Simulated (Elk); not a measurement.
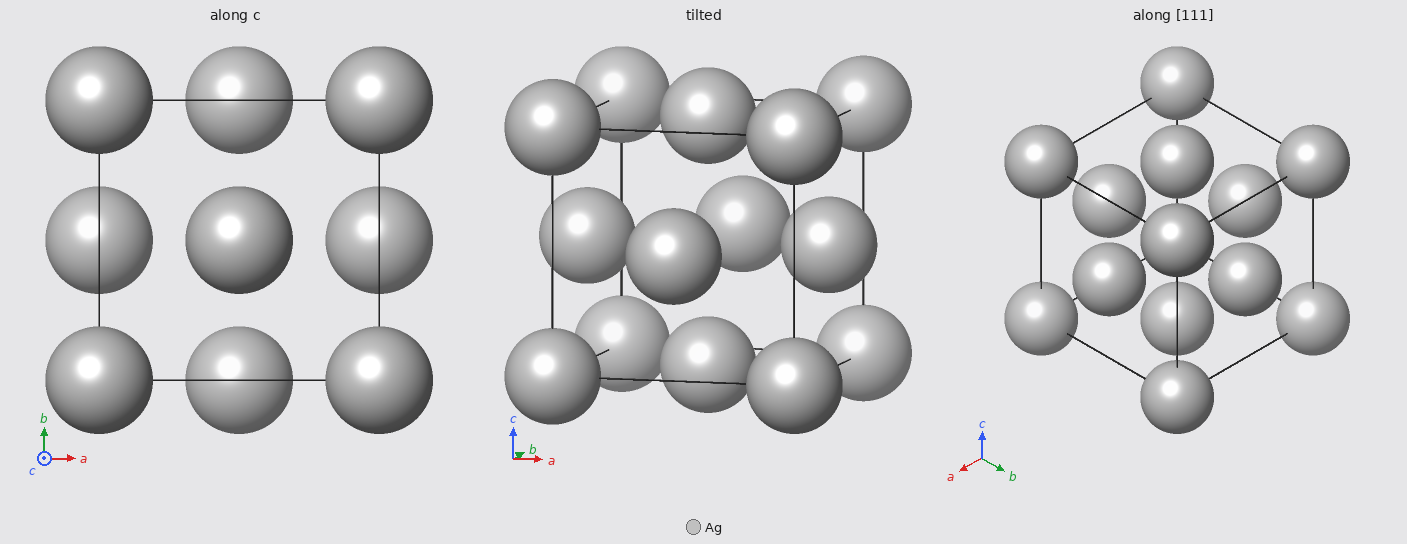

The image is a spheres-only drawing of a crystal, viewed along the c axis, slightly off an axis and along [111]. Thin lines show the conventional unit cell, with boundary atoms drawn in all their periodic places. Cell: a = 4.086 Å, b = 4.086 Å, c = 4.086 Å, α = 90.00°, β = 90.00°, γ = 90.00°.

In words:

- The element is silver.
- Space group: Fm-3m (No. 225). Lattice: face-centred cubic.
- Among the common structure types it is face-centred cubic (Cu type).
- The cell holds four atoms.
- Each Ag has twelve Ag in a cuboctahedral arrangement at about 2.9 Å.

The structure was taken from a structure as deposited in the Crystallography Open Database. Earlier steps of the study may have refined or changed the cell and positions. Elk was used for an electronic-structure calculation on it.

The Elk run behind this needed 22 s of wall time on one thread of Arm Neoverse N1. Command: `OMP_NUM_THREADS=1 elk`. The host was shared with other jobs, which can slow a run.
